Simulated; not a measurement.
**B2H4OS: single points with varied inputs**

How do the results and run time of B2H4OS respond when the settings are drawn wide?

Computed with an electronic-structure code, Gaussian basis. Level: the settings change from run to run.

## 1. The geometry

The geometry comes from an earlier relaxation with PBE0-D4 in a triple-zeta def2 set; it is a stationary point, not always the lowest conformer.

SMILES `OBBS`, 8 atoms, charge 0, spin multiplicity 1.

Atoms are counted from 1 here; the program's logs count them from 0.

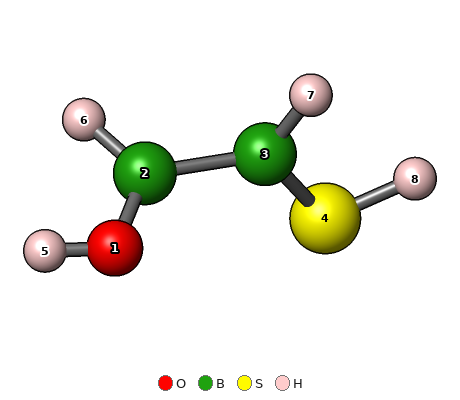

The structure; oxygen red, boron green, sulfur yellow, hydrogen pink; atoms are numbered from 1 in the order of the file.

As a file:

```xyz
8

O    -1.43836   -1.00056    0.78162
B    -0.95047   -0.04442   -0.04697
B     0.65987    0.44522    0.05813
S     1.91546   -0.45687   -0.80518
H    -2.37254   -1.18061    0.64751
H    -1.70303    0.46583   -0.84511
H     0.98683    1.42477    0.66229
H     2.99443    0.28954   -0.50798
```

## 2. B2PLYP/aug-pcseg-2

Set apart from the defaults: atoms shaken by 0.15 Å, high accuracy.

Contents of in.yaml:

```yaml
crystal:
  periodic: [false, false, false]
  atoms:
    - {symbol: O, position_ang: [-1.523616, -1.015975, 0.823525]}
    - {symbol: B, position_ang: [-0.958287, 0.143890, -0.156668]}
    - {symbol: B, position_ang: [0.626166, 0.620788, -0.021923]}
    - {symbol: S, position_ang: [1.741329, -0.364173, -0.814640]}
    - {symbol: H, position_ang: [-2.147923, -1.370125, 0.555254]}
    - {symbol: H, position_ang: [-1.602894, 0.314288, -0.798155]}
    - {symbol: H, position_ang: [1.025271, 1.567915, 0.742612]}
    - {symbol: H, position_ang: [3.194645, 0.044775, -0.352689]}
basis:
  gaussian: {orbitals: aug-pcseg-2}
hamiltonian: {xc: {name: B2PLYP}}
accuracy: high
output: {forces: true}
```

Command:

```
$ dft run in.yaml --threads 2 --pin off --events-out ev --progress --plain --max-ram 4352MiB
```

Output, shortened:

```text
Functional definition: B2PLYP
  name "B2PLYP"
  cite "Grimme, J. Chem. Phys. 124, 034108 (2006) doi:10.1063/1.2148954"
  cite "Becke, Phys. Rev. A 38, 3098 (1988) doi:10.1103/PhysRevA.38.3098"
  cite "Lee, Yang & Parr, Phys. Rev. B 37, 785 (1988) doi:10.1103/PhysRevB.37.785"
[...]
4212 factors; integrals over basis functions are off by at most 3.4e-9 eV
[...]
mean field -14286.92251728 eV, -525.0347184860 hartree, gradient 9.9e-8 eV, S^2 0.000000; 0 other end points of the search recorded, 0 dependent functions left out
8 core orbitals not correlated: weight in the atoms' cores, before any rotation towards them, 1.000 or more for the frozen orbitals, at most 0.000 for the correlated occupied ones
reference -14286.92254724 eV, -525.0347195873 hartree; 11, 11 occupied and 261, 261 virtual orbitals, 4212 factors
second order -20.38546812 eV of doubles, -0.00000000 eV of singles
[...]
Total energy: -14292.42662364 eV, -525.2369906640 hartree
Atom 0 at    -1.523616    -1.015975     0.823525 Å, force    19.362419    12.698911     5.030496 eV/Å
Atom 1 at    -0.958287     0.143890    -0.156668 Å, force     6.370800    -6.296976    10.994154 eV/Å
Atom 2 at     0.626166     0.620788    -0.021923 Å, force    -0.233501     2.480420     2.828391 eV/Å
Atom 3 at     1.741329    -0.364173    -0.814640 Å, force     4.340854    -0.798064    -0.299016 eV/Å
Atom 4 at    -2.147923    -1.370125     0.555254 Å, force   -17.148019    -9.126742    -7.494635 eV/Å
Atom 5 at    -1.602894     0.314288    -0.798155 Å, force    -8.858457     2.790884    -9.051765 eV/Å
Atom 6 at     1.025271     1.567915     0.742612 Å, force    -0.650473    -1.232446    -1.088510 eV/Å
Atom 7 at     3.194645     0.044775    -0.352689 Å, force    -3.183625    -0.515986    -0.919114 eV/Å
Dipole moment:     0.091911     0.164779    -0.259863 e Å
```

It took 1.7 min on 2 threads of Arm Neoverse V2, shared host; peak memory 2.2 GiB.

Largest force 23.695 eV/Å, dipole 1.54 D.

## 3. BHLYP/aug-cc-pVTZ

Set apart from the defaults: D4 dispersion.

Contents of in.yaml:

```yaml
crystal:
  periodic: [false, false, false]
  atoms:
    - {symbol: O, position_ang: [-1.438360, -1.000560, 0.781621]}
    - {symbol: B, position_ang: [-0.950467, -0.044417, -0.046971]}
    - {symbol: B, position_ang: [0.659872, 0.445216, 0.058126]}
    - {symbol: S, position_ang: [1.915457, -0.456869, -0.805180]}
    - {symbol: H, position_ang: [-2.372536, -1.180609, 0.647506]}
    - {symbol: H, position_ang: [-1.703027, 0.465828, -0.845110]}
    - {symbol: H, position_ang: [0.986828, 1.424767, 0.662288]}
    - {symbol: H, position_ang: [2.994432, 0.289542, -0.507980]}
basis:
  gaussian: {orbitals: aug-cc-pVTZ}
hamiltonian: {xc: {name: BHLYP}, dispersion: d4}
```

Same command.

Output:

```text
Functional definition: BHLYP
  name "BHLYP"
  cite "Becke, J. Chem. Phys. 98, 1372 (1993) doi:10.1063/1.464304"
  cite "Becke, Phys. Rev. A 38, 3098 (1988) doi:10.1103/PhysRevA.38.3098"
  cite "Lee, Yang & Parr, Phys. Rev. B 37, 785 (1988) doi:10.1103/PhysRevB.37.785"
  parameter a = 0.5
  exchange = (1 - a)*b88_x + a*exact_x
  correlation = lyp_c
1394 factors; their error is unknown
mean field evaluation 1: about -14296.9546 eV, gradient 4.8e1 eV
mean field evaluation 2: about -14296.1818 eV, gradient 5.5e1 eV
mean field evaluation 4: about -14301.4885 eV, gradient 2.1e0 eV
mean field evaluation 8: about -14301.5957 eV, gradient 4.4e-2 eV
mean field -14301.59574350 eV, -525.5739496039 hartree, gradient 2.9e-5 eV, S^2 0.000000; 0 other end points of the search recorded, 0 dependent functions left out
reference -14301.59594322 eV, -525.5739569433 hartree; 19, 19 occupied and 261, 261 virtual orbitals, 1394 factors
Total energy: -14301.76121468 eV, -525.5800305575 hartree
```

It took 4.3 s on 2 threads of Arm Neoverse V2, shared host; peak memory 0.54 GiB.

## 4. RPBE/def2-mTZVP

This run has charge -1, multiplicity 2, a grid of angular degree 23, D4 dispersion, high accuracy, the search for lower states set to full.

in.yaml, as its differences from that of step 3:

```diff
@@ -12,3 +12,7 @@
 basis:
-  gaussian: {orbitals: aug-cc-pVTZ}
-hamiltonian: {xc: {name: BHLYP}, dispersion: d4}
+  gaussian: {orbitals: def2-mTZVP, final_grid: {core_spheres: 8, valence_spheres: 7, degree: 23}}
+total_charge: -1
+magnetization: {spin_polarized: true, initial_magnetization: 1}
+hamiltonian: {xc: {name: RPBE}, dispersion: d4}
+accuracy: high
+scf: {lower_state_search: full}
```

The command is unchanged.

Output, shortened:

```text
Functional definition: RPBE
  name "RPBE"
  cite "Hammer, Hansen & Nørskov, Phys. Rev. B 59, 7413 (1999) doi:10.1103/PhysRevB.59.7413"
  cite "Perdew, Burke & Ernzerhof, Phys. Rev. Lett. 77, 3865 (1996) doi:10.1103/PhysRevLett.77.3865"
[...]
1961 factors; integrals over basis functions are off by at most 3.8e-9 eV
[...]
mean field -14301.21816816 eV, -525.5600739661 hartree, gradient 6.5e-8 eV, S^2 0.753334; 9 other end points of the search recorded, 0 dependent functions left out
reference -14301.21817208 eV, -525.5600741099 hartree; 20, 19 occupied and 76, 77 virtual orbitals, 1961 factors
Total energy: -14301.80137163 eV, -525.5815062983 hartree
```

It took 5.5 s on 2 threads of Arm Neoverse V2, shared host.

⟨S²⟩ 0.753.

## 5. revPBE0/x2c-TZVPPall

This run has coordinates scaled by 0.92.

Contents of in.yaml:

```yaml
crystal:
  periodic: [false, false, false]
  atoms:
    - {symbol: O, position_ang: [-1.323292, -0.920515, 0.719091]}
    - {symbol: B, position_ang: [-0.874430, -0.040863, -0.043213]}
    - {symbol: B, position_ang: [0.607082, 0.409598, 0.053476]}
    - {symbol: S, position_ang: [1.762221, -0.420319, -0.740766]}
    - {symbol: H, position_ang: [-2.182733, -1.086160, 0.595705]}
    - {symbol: H, position_ang: [-1.566785, 0.428562, -0.777501]}
    - {symbol: H, position_ang: [0.907882, 1.310786, 0.609305]}
    - {symbol: H, position_ang: [2.754877, 0.266379, -0.467341]}
basis:
  gaussian: {orbitals: x2c-TZVPPall}
hamiltonian: {xc: {name: revPBE0}}
```

The command is unchanged.

Output, shortened:

```text
Functional definition: revPBE0
  name "revPBE0"
  cite "Zhang & Yang, Phys. Rev. Lett. 80, 890 (1998) doi:10.1103/PhysRevLett.80.890"
  cite "Adamo & Barone, J. Chem. Phys. 110, 6158 (1999) doi:10.1063/1.478522"
  cite "Perdew, Burke & Ernzerhof, Phys. Rev. Lett. 77, 3865 (1996) doi:10.1103/PhysRevLett.77.3865"
[...]
1034 factors; their error is unknown
[...]
mean field -14329.84860283 eV, -526.6122230336 hartree, gradient 2.2e-5 eV, S^2 0.000000; 0 other end points of the search recorded, 0 dependent functions left out
reference -14329.84863972 eV, -526.6122243893 hartree; 19, 19 occupied and 172, 172 virtual orbitals, 1034 factors
Total energy: -14329.84863972 eV, -526.6122243893 hartree
Relativity: scalar
```

Run time: 2.4 s. Hardware: 2 threads of Arm Neoverse V2, shared host.

## 6. RPBE/def2-SVPD

Options: unrestricted orbitals, D4 dispersion.

Contents of in.yaml:

```yaml
crystal:
  periodic: [false, false, false]
  atoms:
    - {symbol: O, position_ang: [-1.438360, -1.000560, 0.781621]}
    - {symbol: B, position_ang: [-0.950467, -0.044417, -0.046971]}
    - {symbol: B, position_ang: [0.659872, 0.445216, 0.058126]}
    - {symbol: S, position_ang: [1.915457, -0.456869, -0.805180]}
    - {symbol: H, position_ang: [-2.372536, -1.180609, 0.647506]}
    - {symbol: H, position_ang: [-1.703027, 0.465828, -0.845110]}
    - {symbol: H, position_ang: [0.986828, 1.424767, 0.662288]}
    - {symbol: H, position_ang: [2.994432, 0.289542, -0.507980]}
basis:
  gaussian: {orbitals: def2-SVPD}
magnetization: {spin_polarized: true, initial_magnetization: 0}
hamiltonian: {xc: {name: RPBE}, dispersion: d4}
output: {forces: true}
```

Launched as before.

Output, shortened:

```text
Functional definition: RPBE
  name "RPBE"
  cite "Hammer, Hansen & Nørskov, Phys. Rev. B 59, 7413 (1999) doi:10.1103/PhysRevB.59.7413"
  cite "Perdew, Burke & Ernzerhof, Phys. Rev. Lett. 77, 3865 (1996) doi:10.1103/PhysRevLett.77.3865"
[...]
1029 factors; their error is unknown
[...]
mean field -14295.00907729 eV, -525.3318940853 hartree, gradient 1.0e-5 eV, S^2 0.000000; 0 other end points of the search recorded, 0 dependent functions left out
[...]
reference -14295.00913163 eV, -525.3318960823 hartree; 19, 19 occupied and 103, 103 virtual orbitals, 1029 factors
Total energy: -14295.49981780 eV, -525.3499284662 hartree
Atom 0 at    -1.438360    -1.000560     0.781621 Å, force     0.276516    -0.449175     0.547798 eV/Å
Atom 1 at    -0.950467    -0.044417    -0.046971 Å, force     0.264337     0.300790    -0.243166 eV/Å
Atom 2 at     0.659872     0.445216     0.058126 Å, force    -0.199703     0.017459     0.062367 eV/Å
Atom 3 at     1.915457    -0.456869    -0.805180 Å, force    -0.079716    -0.550899    -0.354421 eV/Å
Atom 4 at    -2.372536    -1.180609     0.647506 Å, force    -0.597991    -0.136225    -0.061126 eV/Å
Atom 5 at    -1.703027     0.465828    -0.845110 Å, force    -0.253832     0.174572    -0.267511 eV/Å
Atom 6 at     0.986828     1.424767     0.662288 Å, force     0.128262     0.351579     0.208552 eV/Å
Atom 7 at     2.994432     0.289542    -0.507980 Å, force     0.462128     0.291899     0.107508 eV/Å
Dipole moment:    -0.154001     0.039394    -0.007238 e Å
```

It took 2.4 s on 2 threads of Arm Neoverse V2, shared host.

Largest force 0.760 eV/Å, dipole 0.76 D, ⟨S²⟩ 0.000.

## 7. wB97X-V/def2-TZVPP

Set apart from the defaults: charge -1, multiplicity 2, coordinates scaled by 1.12, a grid of angular degree 23.

Contents of in.yaml:

```yaml
crystal:
  periodic: [false, false, false]
  atoms:
    - {symbol: O, position_ang: [-1.610964, -1.120627, 0.875416]}
    - {symbol: B, position_ang: [-1.064523, -0.049747, -0.052608]}
    - {symbol: B, position_ang: [0.739056, 0.498642, 0.065102]}
    - {symbol: S, position_ang: [2.145312, -0.511693, -0.901802]}
    - {symbol: H, position_ang: [-2.657240, -1.322282, 0.725206]}
    - {symbol: H, position_ang: [-1.907390, 0.521728, -0.946523]}
    - {symbol: H, position_ang: [1.105248, 1.595739, 0.741762]}
    - {symbol: H, position_ang: [3.353763, 0.324288, -0.568937]}
basis:
  gaussian: {orbitals: def2-TZVPP, final_grid: {core_spheres: 8, valence_spheres: 7, degree: 23}}
total_charge: -1
magnetization: {spin_polarized: true, initial_magnetization: 1}
hamiltonian: {xc: {name: wB97X-V}}
```

Same command.

Output, shortened:

```text
Functional definition: wB97X-V
  name "wB97X-V"
  cite "Mardirossian & Head-Gordon, Phys. Chem. Chem. Phys. 16, 9904 (2014) doi:10.1039/C3CP54374A"
  cite "Becke, J. Chem. Phys. 107, 8554 (1997) doi:10.1063/1.475007"
  cite "Vydrov & Van Voorhis, J. Chem. Phys. 133, 244103 (2010) doi:10.1063/1.3521275"
[...]
      + integral(e_c_pw_opposite_spin*poly(b97_u_opposite, cos0, cos1)) + vv10(b, c)
1016 factors; their error is unknown
248 factors; integrals over basis functions are off by at most 1.6e-5 eV
[...]
mean field -14298.43852243 eV, -525.4579238694 hartree, gradient 2.6e-5 eV, S^2 0.754474; 2 other end points of the search recorded, 0 dependent functions left out
reference -14298.43852119 eV, -525.4579238241 hartree; 20, 19 occupied and 171, 172 virtual orbitals, 1016 factors
Total energy: -14298.43852119 eV, -525.4579238241 hartree
```

Run time: 16 s. Hardware: 2 threads of Arm Neoverse V2, shared host; peak memory 0.68 GiB.

⟨S²⟩ 0.754.

## 8. SVWN5/def2-mTZVPP

Contents of in.yaml:

```yaml
crystal:
  periodic: [false, false, false]
  atoms:
    - {symbol: O, position_ang: [-1.438360, -1.000560, 0.781621]}
    - {symbol: B, position_ang: [-0.950467, -0.044417, -0.046971]}
    - {symbol: B, position_ang: [0.659872, 0.445216, 0.058126]}
    - {symbol: S, position_ang: [1.915457, -0.456869, -0.805180]}
    - {symbol: H, position_ang: [-2.372536, -1.180609, 0.647506]}
    - {symbol: H, position_ang: [-1.703027, 0.465828, -0.845110]}
    - {symbol: H, position_ang: [0.986828, 1.424767, 0.662288]}
    - {symbol: H, position_ang: [2.994432, 0.289542, -0.507980]}
basis:
  gaussian: {orbitals: def2-mTZVPP}
hamiltonian: {xc: {name: SVWN5}}
```

Same command.

Output:

```text
Functional definition: SVWN5
  name "SVWN5"
  cite "Dirac, Proc. Camb. Phil. Soc. 26, 376 (1930) doi:10.1017/S0305004100016108"
  cite "Slater, Phys. Rev. 81, 385 (1951) doi:10.1103/PhysRev.81.385"
  cite "Vosko, Wilk & Nusair, Can. J. Phys. 58, 1200 (1980) doi:10.1139/p80-159"
  exchange = slater_x
  correlation = vwn5_c
979 factors; their error is unknown
mean field evaluation 1: about -14226.1318 eV, gradient 6.3e1 eV
mean field evaluation 2: about -14197.6304 eV, gradient 1.3e2 eV
mean field evaluation 4: about -14234.4608 eV, gradient 1.5e1 eV
mean field evaluation 8: about -14235.0515 eV, gradient 2.8e-1 eV
mean field evaluation 16: about -14235.0318 eV, gradient 1.3e-4 eV
mean field -14235.03182527 eV, -523.1277707276 hartree, gradient 2.1e-5 eV, S^2 0.000000; 0 other end points of the search recorded, 0 dependent functions left out
reference -14235.03186440 eV, -523.1277721655 hartree; 19, 19 occupied and 90, 90 virtual orbitals, 979 factors
Total energy: -14235.03186440 eV, -523.1277721655 hartree
```

Wall time 0.6 s (2 threads of Arm Neoverse V2, shared host).

## 9. revPBE0/def2-TZVP

Options: D4 dispersion.

in.yaml, as its differences from that of step 8:

```diff
@@ -12,3 +12,4 @@
 basis:
-  gaussian: {orbitals: def2-mTZVPP}
-hamiltonian: {xc: {name: SVWN5}}
+  gaussian: {orbitals: def2-TZVP}
+hamiltonian: {xc: {name: revPBE0}, dispersion: d4}
+output: {forces: true}
```

Launched as before.

Output, shortened:

```text
Functional definition: revPBE0
  name "revPBE0"
  cite "Zhang & Yang, Phys. Rev. Lett. 80, 890 (1998) doi:10.1103/PhysRevLett.80.890"
  cite "Adamo & Barone, J. Chem. Phys. 110, 6158 (1999) doi:10.1063/1.478522"
  cite "Perdew, Burke & Ernzerhof, Phys. Rev. Lett. 77, 3865 (1996) doi:10.1103/PhysRevLett.77.3865"
[...]
936 factors; their error is unknown
[...]
mean field -14299.85041734 eV, -525.5098100507 hartree, gradient 2.0e-5 eV, S^2 0.000000; 0 other end points of the search recorded, 0 dependent functions left out
[...]
reference -14299.85045527 eV, -525.5098114444 hartree; 19, 19 occupied and 135, 135 virtual orbitals, 936 factors
Total energy: -14300.16648074 eV, -525.5214251661 hartree
Atom 0 at    -1.438360    -1.000560     0.781621 Å, force    -0.051476    -0.126898     0.108351 eV/Å
Atom 1 at    -0.950467    -0.044417    -0.046971 Å, force    -0.011947     0.082113    -0.092321 eV/Å
Atom 2 at     0.659872     0.445216     0.058126 Å, force    -0.005179     0.068979     0.047880 eV/Å
Atom 3 at     1.915457    -0.456869    -0.805180 Å, force     0.062894    -0.063681    -0.052522 eV/Å
Atom 4 at    -2.372536    -1.180609     0.647506 Å, force     0.004105     0.003216    -0.001506 eV/Å
Atom 5 at    -1.703027     0.465828    -0.845110 Å, force    -0.009379     0.016288    -0.022661 eV/Å
Atom 6 at     0.986828     1.424767     0.662288 Å, force     0.002446     0.017314     0.012988 eV/Å
Atom 7 at     2.994432     0.289542    -0.507980 Å, force     0.008535     0.002671    -0.000208 eV/Å
Dipole moment:    -0.166800     0.062962    -0.008279 e Å
```

Run time: 2.2 s. Hardware: 2 threads of Arm Neoverse V2, shared host.

Largest force 0.175 eV/Å, dipole 0.86 D.

## 10. B2GP-PLYP/def2-TZVP

Set apart from the defaults: high accuracy, the search for lower states set to light.

in.yaml, as its differences from that of step 9:

```diff
@@ -13,3 +13,4 @@
   gaussian: {orbitals: def2-TZVP}
-hamiltonian: {xc: {name: revPBE0}, dispersion: d4}
-output: {forces: true}
+hamiltonian: {xc: {name: B2GP-PLYP}}
+accuracy: high
+scf: {lower_state_search: light}
```

The command is unchanged.

Output, shortened:

```text
Functional definition: B2GP-PLYP
  name "B2GP-PLYP"
  cite "Karton, Tarnopolsky, Lamère, Schatz & Martin, J. Phys. Chem. A 112, 12868 (2008) doi:10.1021/jp801805p"
  cite "Becke, Phys. Rev. A 38, 3098 (1988) doi:10.1103/PhysRevA.38.3098"
  cite "Lee, Yang & Parr, Phys. Rev. B 37, 785 (1988) doi:10.1103/PhysRevB.37.785"
[...]
2746 factors; integrals over basis functions are off by at most 4.8e-9 eV
[...]
mean field -14288.06691343 eV, -525.0767742690 hartree, gradient 2.4e-8 eV, S^2 0.000000; 0 other end points of the search recorded, 0 dependent functions left out
8 core orbitals not correlated: weight in the atoms' cores, before any rotation towards them, 1.000 or more for the frozen orbitals, at most 0.000 for the correlated occupied ones
reference -14288.06693333 eV, -525.0767750001 hartree; 11, 11 occupied and 135, 135 virtual orbitals, 2746 factors
second order -18.86699252 eV of doubles, -0.00000000 eV of singles
Total energy: -14294.85905063 eV, -525.3263807072 hartree
```

It took 10 s on 2 threads of Arm Neoverse V2, shared host; peak memory 0.6 GiB.

## 11. All runs side by side

```
               level  charge  multiplicity  geometry  functions  energy (eV)     time
  B2PLYP/aug-pcseg-2       0             1    shaken        280   -14292.427  1.7 min
   BHLYP/aug-cc-pVTZ       0             1   relaxed        280   -14301.761    4.3 s
     RPBE/def2-mTZVP      -1             2   relaxed         96   -14301.801    5.5 s
revPBE0/x2c-TZVPPall       0             1    scaled        191   -14329.849    2.4 s
      RPBE/def2-SVPD       0             1   relaxed        122   -14295.500    2.4 s
  wB97X-V/def2-TZVPP      -1             2    scaled        191   -14298.439     16 s
   SVWN5/def2-mTZVPP       0             1   relaxed        109   -14235.032    0.6 s
   revPBE0/def2-TZVP       0             1   relaxed        154   -14300.166    2.2 s
 B2GP-PLYP/def2-TZVP       0             1   relaxed        154   -14294.859     10 s
```

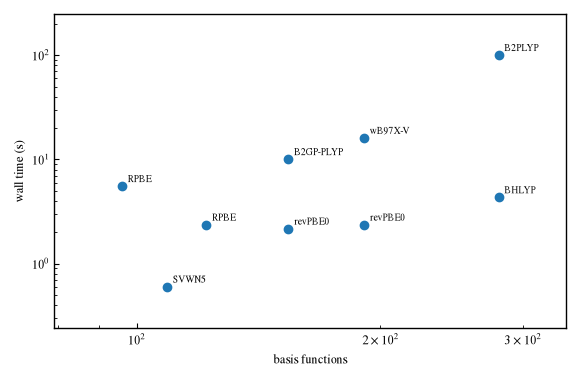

Wall time against the number of basis functions (shared host).

## 12. Outcome

```
                                         quantity                        value
                                             runs                            9
                                         quickest     SVWN5/def2-mTZVPP, 0.6 s
                                          slowest  B2PLYP/aug-pcseg-2, 1.7 min
spread of total energies, same state and geometry                      66.7 eV
                  dipole, same state and geometry               0.76 to 0.86 D
```

In words: B2PLYP/aug-pcseg-2 took 167 times as long as SVWN5/def2-mTZVPP. The jobs differ in tasks and options as well as level. Total energies at one charge and spin differ by 67 eV between levels, so only differences within one level mean anything. At the PBE0-D4/def2-TZVP geometry and in the same state, runs without warnings or point charges leave forces up to 0.76 eV/Å (RPBE/def2-SVPD), against 23.7 eV/Å where the atoms were moved.
